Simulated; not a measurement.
## Single-point calculation, with input and output: C$_{2}$H$_{4}$SSi

C$_{2}$H$_{4}$SSi, computed with RKS r2SCAN-D4/def2-TZVPP.

The geometry comes from this level: PBE0-D4/def2-TZVP.

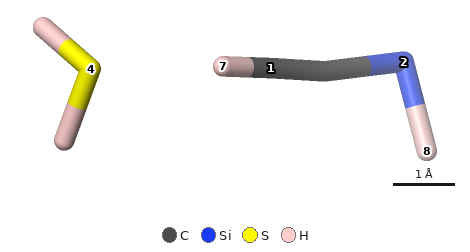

The structure as given in the input (stick view, seen at a tilt; atoms are numbered from 1 in the order of the input). Bond lengths as drawn: C–C 1.22 Å, C–H 1.07 Å, C–Si 1.83 Å, H–S 1.34 Å and H–Si 1.53 Å.

## Input
```yaml
crystal:
  periodic: [false, false, false]
  atoms:
    - {symbol: C, position_ang: [0.246748, -0.632218, -0.147770]}
    - {symbol: Si, position_ang: [0.002393, -3.641870, 0.159207]}
    - {symbol: C, position_ang: [0.166490, -1.824833, 0.071160]}
    - {symbol: S, position_ang: [0.228616, 3.151705, -0.654841]}
    - {symbol: H, position_ang: [-0.392798, 3.356782, 0.516750]}
    - {symbol: H, position_ang: [-0.930242, 3.134144, -1.331253]}
    - {symbol: H, position_ang: [0.316135, 0.422684, -0.322315]}
    - {symbol: H, position_ang: [0.307567, -3.697242, 1.652606]}
basis:
  gaussian: {orbitals: def2-TZVPP}
hamiltonian: {xc: r2scan, dispersion: d4}
```

Machine: 2 threads of Arm Neoverse V2, 23 GiB of memory available, shared host.

Run as:
```bash
dft run in.yaml --threads 2 --pin off --events-out ev --progress --plain --max-ram 4352MiB
```

## Log
```
Functional definition: r2SCAN
  name "r2SCAN"
  cite "Furness, Kaplan, Ning, Perdew & Sun, J. Phys. Chem. Lett. 11, 8208 (2020) doi:10.1021/acs.jpclett.0c02405"
  cite "Furness, Kaplan, Ning, Perdew & Sun, J. Phys. Chem. Lett. 11, 9248 (2020) doi:10.1021/acs.jpclett.0c03077"
  parent r2scan
  parameter k0 = 0.174
  parameter k1 = 0.065
  parameter a1 = 4.9479
  exchange = r2scan_x(k0 = k0, k1 = k1, a1 = a1)
  correlation = r2scan_c
1168 factors; their error is unknown
mean field evaluation 1: about -20838.6240 eV, gradient 5.6e1 eV
mean field evaluation 2: about -20789.8349 eV, gradient 1.2e2 eV
mean field evaluation 4: about -20844.5629 eV, gradient 3.0e1 eV
mean field evaluation 8: about -20846.9534 eV, gradient 8.0e-2 eV
mean field evaluation 16: about -20846.9283 eV, gradient 1.5e-4 eV
mean field -20846.92829730 eV, -766.1104843701 hartree, gradient 3.3e-5 eV, S^2 0.000000; 0 other end points of the search recorded, 0 dependent functions left out
reference -20846.92831026 eV, -766.1104848466 hartree; 23, 23 occupied and 179, 179 virtual orbitals, 1168 factors
Total energy: -20846.96194307 eV, -766.1117208296 hartree
```

## Key numbers

```tsv
quantity	value
outcome	converged
total energy	−20846.9619 eV
mean-field energy	−20846.9283 eV
dispersion energy	−0.0336 eV
SCF solution under orbital rotations	stable
wall time	3.2 s (CPU time 5.9 s)
peak memory	0.22 GiB
```
